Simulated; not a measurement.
## Single-point calculation of Ti

The run: single-point calculation of Ti (slab, 6 atoms in the cell). Method and program: DFT LDA, scalar-relativistic, plane waves, PAW, PAW set soft_1, no spin polarisation.

The structure derives from an entry of the Crystallography Open Database. Figures and captions count atoms from 1; the log counts them from 0 in places.

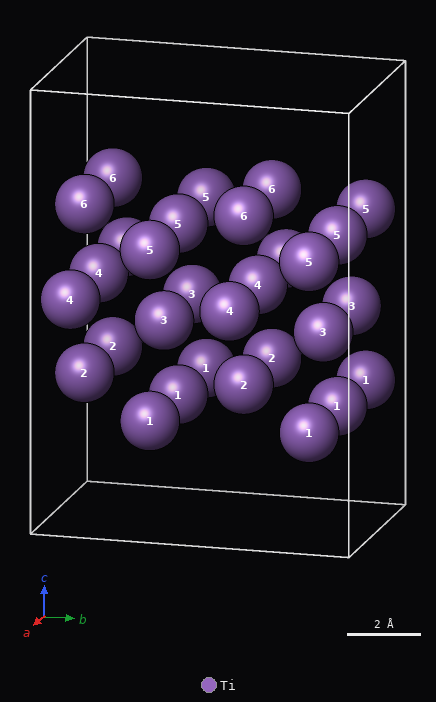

Fig. 1: The structure (spheres-only view of the 2 × 2 repeat of the cell, with the vacuum cut short, seen slightly off an axis; atoms are numbered from 1 in the order of the input). An atom can appear more than once, as a periodic image.

Input:
```yaml
crystal:
  lattice:
    - [2.864115842, 0.0, 0.0]
    - [0.0, 4.5353749582, 0.0]
    - [0.0, 0.0, 22.6230261219]
  atoms:
    - { symbol: Ti, position: [0.0, 0.75, 0.1768110057] }
    - { symbol: Ti, position: [0.5, 0.25, 0.2133577976] }
    - { symbol: Ti, position: [0.5, 0.75, 0.2864513812] }
    - { symbol: Ti, position: [0.0, 0.25, 0.3219598197] }
    - { symbol: Ti, position: [0.0, 0.75, 0.3916005961] }
    - { symbol: Ti, position: [0.5, 0.25, 0.4253642316] }
basis:
  ecutwfc: 420
kpoints:
  mp_grid: { grid: [9, 6, 1] }
hamiltonian:
  xc: lda
  pseudopotentials: { kind: paw, paw: { folder: soft_1 } }
scf:
  occupations: { method: gaussian, width: 0.1 }
output:
  forces: true
  eigenvalues: true
efield:
  axis: 3
  dipole_correction: true
  ramp_width: 0.04
```

Command:
```bash
dft run input.yaml --threads 1 --pin off --max-ram 3072MiB --backend cpu --events-out ev --progress --plain --runs-dir out
```

Log:
```
Warning: [file] the record states the generating functional pbe (its physics header spells it `PBE`), which answers neither for hamiltonian.xc's functional nor for the lda family's — results may be inconsistent (PPs are generated against a specific XC)
Engine: dft, aarch64-unknown-linux-gnu
Pseudopotentials: kind: paw
Pseudopotential: Ti, paw, valence charge 12, recommended cutoff 420 eV (normal), [file]
Functional definition: SPW92
  exchange = slater_x
  correlation = pw_c
Crystal: 6 atoms, lattice volume = 293.869 Å³
Basis set: ecut = 420 eV, 5717 PW (Γ)
Bands: 44, of which v1, the nominal top of the filled ones, is band 36 counted from 1 (35 counted from 0)
Symmetry: 4 space group operations
Space group: Pmm2 (ITA 25), of the structure as read, at distance tolerance 6.6e-5 Å
k-points: 20 of 54
Non-local potential: Ti, projectors of the file, l = 0: 3, l = 1: 2, l = 2: 3, l = 3: 1
PAW form: soft (Blöchl's): semilocal exchange-correlation on the pseudo side does not see the compensation charge
PAW frozen core: Ti, regenerated for the run's functional, and the local potential with it (the file was generated under x = pbe(κ = 0.804, μ = 0.2195149727645171), c = pbe(β = 0.06672455060314922))
PAW one-centre angular grid: Ti, 590 points (default); XC on 64 Gauss nodes
Initial density: superposition of atomic densities (neutral atoms: chi_scale 0, normalization atom)
Initial wavefunctions: pseudopotential atomic-orbital guess
Functional: x = slater, c = lda
SCF iter   1: F=—  HF=-14704.840727 eV  |F-HF|=—  |Δ(HF+E_count)|=         —  Δρ=5.56e-2  dr2=8.51e1  ethr=3.10e-3  p=0.000 e·Å  D=1.13e-6 V/Å  ΔV_dip=-0.00 eV  dr2_dipole=7.70e-1  V_vac-E_F(+/−)=8.74/8.74 eV  ⟨swp⟩=10.3  Hψ=4633  notcnv=0
efield: sawtooth ramp at fractional position 0.7811 (placed from the atoms, in the widest stretch of the axis that holds none; the zero of the levels goes with the place), width 0.0400; the density the first Hamiltonian is built on has a dipole p = 0.000 e·Å; the dipole correction subtracts the counter field D = 1.13e-6 V/Å, which shifts the + side's vacuum level by -0.00 eV against the − side's; the planar-averaged density in the ramp window peaks in size at 1.5e-6 e/Å³
preconditioner: auto → LDOS  [metal: Δε(μ)=0.027 eV  Ē_g=2.790 eV  σ=0.100 eV  W_gap=0.15  n_scr=36 (ndim 8)  ℏωp=10.6 eV  f_vac=0.568  D(μ)=6.95/eV (n_scr^D=36)  β→1.0]
SCF iter   2: F=—  HF=-14706.568861 eV  |F-HF|=—  |Δ(HF+E_count)|=    1.73e0  Δρ=7.73e-2  dr2=1.77e2  ethr=3.10e-3  p=0.040 e·Å  D=2.45e-2 V/Å  ΔV_dip=-0.55 eV  dr2_dipole=4.16e-1  V_vac-E_F(+/−)=0.20/0.76 eV  ⟨swp⟩=9.9  Hψ=4470  notcnv=0  defer=21
SCF iter   3: F=—  HF=-14698.639245 eV  |F-HF|=—  |Δ(HF+E_count)|=    7.93e0  Δρ=2.09e-2  dr2=8.62e0  ethr=3.10e-3  p=0.026 e·Å  D=1.59e-2 V/Å  ΔV_dip=-0.36 eV  dr2_dipole=9.32e-1  V_vac-E_F(+/−)=3.36/3.73 eV  ⟨swp⟩=6.7  Hψ=2573  notcnv=0  defer=28
SCF iter   4: F=—  HF=-14698.179839 eV  |F-HF|=—  |Δ(HF+E_count)|=   4.59e-1  Δρ=6.25e-3  dr2=5.24e-1  ethr=3.10e-3  p=0.007 e·Å  D=4.54e-3 V/Å  ΔV_dip=-0.10 eV  dr2_dipole=3.63e-2  V_vac-E_F(+/−)=4.43/4.53 eV  ⟨swp⟩=5.3  Hψ=2101  notcnv=0  defer=23
SCF iter   5: F=—  HF=-14698.140456 eV  |F-HF|=—  |Δ(HF+E_count)|=   3.94e-2  Δρ=3.07e-3  dr2=1.29e-1  ethr=7.27e-4  p=-0.008 e·Å  D=-4.68e-3 V/Å  ΔV_dip=0.11 eV  dr2_dipole=1.95e-2  V_vac-E_F(+/−)=4.46/4.36 eV  ⟨swp⟩=3.5  Hψ=1263  notcnv=0  defer=24
SCF iter   6: F=—  HF=-14698.136403 eV  |F-HF|=—  |Δ(HF+E_count)|=   4.05e-3  Δρ=1.07e-3  dr2=1.31e-2  ethr=1.79e-4  p=-0.015 e·Å  D=-9.44e-3 V/Å  ΔV_dip=0.21 eV  dr2_dipole=3.37e-3  V_vac-E_F(+/−)=4.41/4.20 eV  ⟨swp⟩=3.0  Hψ=1146  notcnv=0  defer=18
SCF iter   7: F=—  HF=-14698.136269 eV  |F-HF|=—  |Δ(HF+E_count)|=   1.34e-4  Δρ=3.79e-4  dr2=1.03e-3  ethr=1.82e-5  p=-0.015 e·Å  D=-9.29e-3 V/Å  ΔV_dip=0.21 eV  dr2_dipole=1.22e-4  V_vac-E_F(+/−)=4.30/4.09 eV  ⟨swp⟩=2.2  Hψ=1104  notcnv=0  defer=18
SCF iter   8: F=—  HF=-14698.136345 eV  |F-HF|=—  |Δ(HF+E_count)|=   7.57e-5  Δρ=2.04e-4  dr2=1.76e-4  ethr=1.42e-6  p=-0.014 e·Å  D=-8.38e-3 V/Å  ΔV_dip=0.19 eV  dr2_dipole=1.92e-6  V_vac-E_F(+/−)=4.22/4.03 eV  ⟨swp⟩=2.6  Hψ=1507  notcnv=0  defer=18
SCF iter   9: F=—  HF=-14698.136326 eV  |F-HF|=—  |Δ(HF+E_count)|=   1.93e-5  Δρ=7.28e-5  dr2=2.16e-5  ethr=2.44e-7  p=-0.014 e·Å  D=-8.32e-3 V/Å  ΔV_dip=0.19 eV  dr2_dipole=4.57e-7  V_vac-E_F(+/−)=4.21/4.02 eV  ⟨swp⟩=2.4  Hψ=1445  notcnv=0  defer=18
SCF iter  10: F=—  HF=-14698.136324 eV  |F-HF|=—  |Δ(HF+E_count)|=   1.43e-6  Δρ=2.54e-5  dr2=5.20e-6  ethr=3.00e-8  p=-0.014 e·Å  D=-8.47e-3 V/Å  ΔV_dip=0.19 eV  dr2_dipole=1.50e-6  V_vac-E_F(+/−)=4.21/4.02 eV  ⟨swp⟩=3.5  Hψ=1706  notcnv=0  defer=18
SCF iter  11: F=—  HF=-14698.136325 eV  |F-HF|=—  |Δ(HF+E_count)|=   4.99e-7  Δρ=6.51e-6  dr2=2.80e-7  ethr=7.22e-9  p=-0.014 e·Å  D=-8.48e-3 V/Å  ΔV_dip=0.19 eV  dr2_dipole=6.98e-8  V_vac-E_F(+/−)=4.21/4.02 eV  ⟨swp⟩=2.3  Hψ=1248  notcnv=0  defer=18
SCF iter  12: F=-14698.136325 eV  HF=-14698.136325 eV  |F-HF|=2.72e-8  |Δ(HF+E_count)|=   1.88e-7  Δρ=2.52e-6  dr2=2.71e-8  ethr=1.39e-10  p=-0.014 e·Å  D=-8.48e-3 V/Å  ΔV_dip=0.19 eV  dr2_dipole=3.26e-9  V_vac-E_F(+/−)=4.21/4.02 eV  ⟨swp⟩=18.1  Hψ=5192  notcnv=0
SCF 1 converged in 12 iterations: F = -14698.136325 eV  dr2 = 2.71e-8
  greatest PAW one-centre occupation: 0.998 electrons in one spin orbital (limit 2), on the Ti atom at site 4 (counted from 0), in its partial waves of l = 0
```

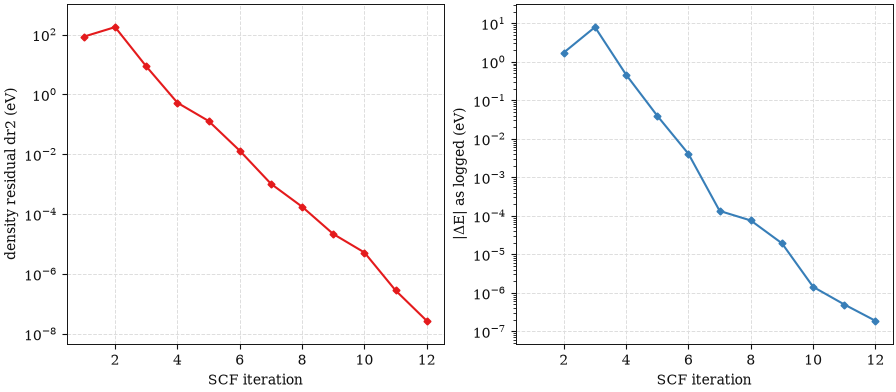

Fig. 2: Convergence of the self-consistent field: density residual dr2 and size of the energy change against the SCF iteration. The residual comes down, with one marked jump up, by a factor of about 2, at step 2.

```
SCF converged after 12 iterations
Free energy (F): -14698.136325 eV
Harris-Foulkes:  -14698.136325 eV  (|F-HF|=2.72e-8)
Internal energy: -14698.084492 eV  (E = F + TS)
E sigma→0 (E₀):  -14698.110409 eV
Entropy (-TS):   -0.051833 eV (-8.639 meV/atom)
Fermi energy:    2.032291 eV
Dipole field:    D = -0.008415 V/Å  (p = -0.013667 e·Å, saw-weighted, corrected)
Work function:   Φ+ = 4.2073 eV   Φ− = 4.0169 eV
Levels:          The Fermi level and band energies are counted from a zero that moves with the ramp; work functions are not
--- Per-component energies (eV) ---
  E_band       = -1739.488052
  E_kinetic    = 1694.229026
  E_local      = -69298.269222  (includes V_loc(G=0)·N_el)
  E_nonlocal   = 392.697233
  E_hartree    = 33697.390884
  E_xc         = -688.932764
  E_vxc        = -867.844116  (∫ρ·V_xc dr)
  E_paw        = -5966.394453  (= ΣΔE_a)
  E_vpaw       = -1055.100033  (= ΣTr[D̂ρ^β])
  E_aug_tail   = -0.000465  (compensation charges beyond the density's cutoff)
  E_efield     = 0.000058  (sawtooth field / dipole correction)
  E_vefield    = 0.020720  (∫n·V_field dr)
  E_ewald      = 25469.239508
  E_core_change = 1.955704  (= ΣΔE_core)
  E_smearing   = -0.051833  (= −TS)
  E_closure    = -0.000000  (closes the sum)
  Σ components = -14698.136325   (vs F -14698.136325, Δ=0.00e0)
--- Forces (eV/Å), atoms counted from 1 ---
  atom   1  Ti     0.00000000     0.00000000     0.38503812
  atom   2  Ti     0.00000000     0.00000000     0.05121079
  atom   3  Ti     0.00000000     0.00000000    -0.42781435
  atom   4  Ti     0.00000000     0.00000000    -0.03759790
  atom   5  Ti     0.00000000     0.00000000     0.00213532
  atom   6  Ti     0.00000000     0.00000000     0.02701993
  max |Σ_I F_I| component: 8.08e-6 eV/Å
--- Band table (eV; the first three rows and the last of 20) ---
  k-point 0: bands = ["-54.2851", "-54.2005", "-54.0235", "-53.9373", "-53.8743", "-53.8378", "-31.1029", "-31.0638", "-31.0136", "-31.0048", "-30.8235", "-30.6995", "-30.5714", "-30.5696", "-30.5159", "-30.3983", "-30.3568", "-30.3517", "-30.3192", "-30.2902", "-30.2543", "-30.2317", "-30.1617", "-30.1403", "-3.6883", "-2.3233", "-0.9639", "-0.4266", "-0.2211", "0.2334", "0.2677", "1.3794", "1.4681", "1.7073", "1.9992", "2.1939", "2.5355", "2.5854", "2.8455", "2.9770", "3.0070", "3.1572", "3.1986", "3.2267"]
  k-point 1: bands = ["-54.2817", "-54.1956", "-54.0168", "-53.9418", "-53.8779", "-53.8453", "-31.0969", "-31.0515", "-31.0240", "-30.9525", "-30.8387", "-30.6625", "-30.5994", "-30.5619", "-30.5047", "-30.3848", "-30.3560", "-30.3464", "-30.3382", "-30.3264", "-30.2593", "-30.2172", "-30.2040", "-30.1505", "-3.4469", "-2.1262", "-0.9555", "-0.4871", "-0.1636", "0.0934", "0.5694", "1.1538", "1.3524", "1.5576", "2.1605", "2.2424", "2.5769", "2.6867", "2.6996", "2.8739", "2.8850", "2.9900", "3.0085", "3.2002"]
  k-point 2: bands = ["-54.2747", "-54.1854", "-53.9986", "-53.9545", "-53.8855", "-53.8618", "-31.1116", "-31.0659", "-30.9036", "-30.8858", "-30.8339", "-30.7177", "-30.5402", "-30.5399", "-30.4773", "-30.4477", "-30.4022", "-30.3645", "-30.3430", "-30.3170", "-30.2888", "-30.2602", "-30.2115", "-30.1758", "-2.7693", "-1.5849", "-0.9112", "-0.8552", "-0.1848", "-0.1493", "0.9630", "1.0133", "1.1766", "1.5594", "2.1032", "2.2402", "2.3081", "2.5091", "2.6120", "2.6821", "2.7865", "2.8779", "2.9925", "3.1305"]
  k-point 19: bands = ["-54.2196", "-54.1242", "-53.9136", "-53.9106", "-53.8574", "-53.8339", "-31.0744", "-31.0553", "-31.0263", "-30.9937", "-30.9897", "-30.9663", "-30.8738", "-30.7923", "-30.5724", "-30.5637", "-30.4439", "-30.4105", "-30.3930", "-30.3840", "-30.3365", "-30.3259", "-30.2916", "-30.2847", "-0.5297", "-0.4954", "-0.3273", "-0.3061", "0.2885", "0.3545", "1.1631", "1.1723", "1.3106", "1.3261", "1.5607", "1.5724", "2.3673", "2.3746", "2.6812", "2.7309", "3.0853", "3.1843", "3.5328", "3.6356"]
```

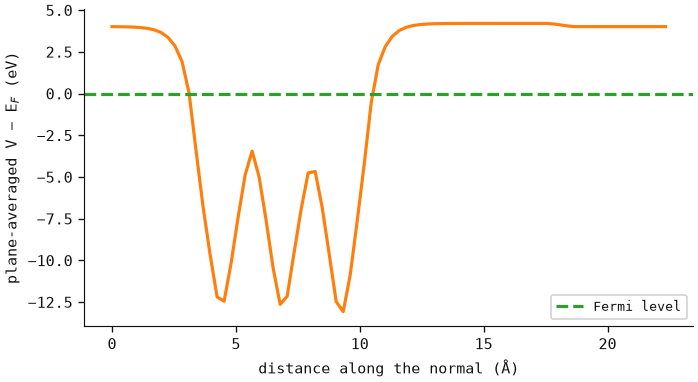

Fig. 3: Plane average of the electrostatic potential energy of an electron across the cell, from the Fermi level. The vacuum level lies 4.21 eV above the Fermi level on the upper side and 4.02 eV on the lower.

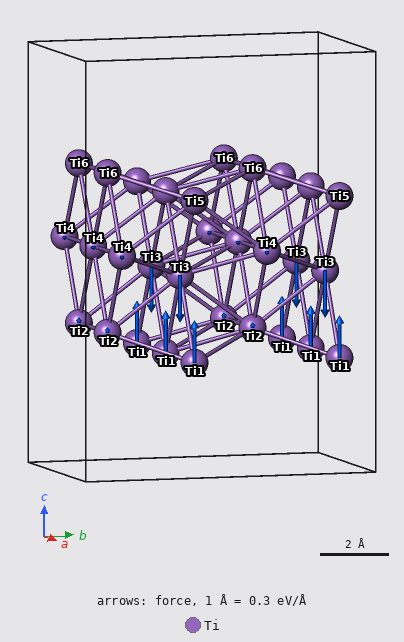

Fig. 4: Forces on the atoms as blue arrows (ball-and-stick view of the 2 × 2 repeat of the cell, with the vacuum cut short, seen slightly off an axis; atoms are numbered from 1 in the order of the input); the smallest are left out. The largest act on Ti3 (0.43 eV/Å); Ti1 (0.39 eV/Å). The geometry is not a stationary point of this energy.

Results in brief:

| quantity | value |
| --- | --- |
| outcome | converged |
| electrons treated | 72 |
| free energy | −14698.1363 eV |
| work function, top face | 4.21 eV |
| work function, bottom face | 4.02 eV |
| Fermi energy | 2.032 eV |
| gap on the k-point mesh | none (metallic) |
| work function (upper face) | 4.21 eV |
| largest force (length of the vector) | 0.428 eV/Å |
| hardware | 1 thread of Arm Neoverse V2, 24 GiB of memory available, shared host |
| wall time | 38 s |
| peak memory | 0.46 GiB |

Warnings of the run: the PAW datasets were made with another functional.
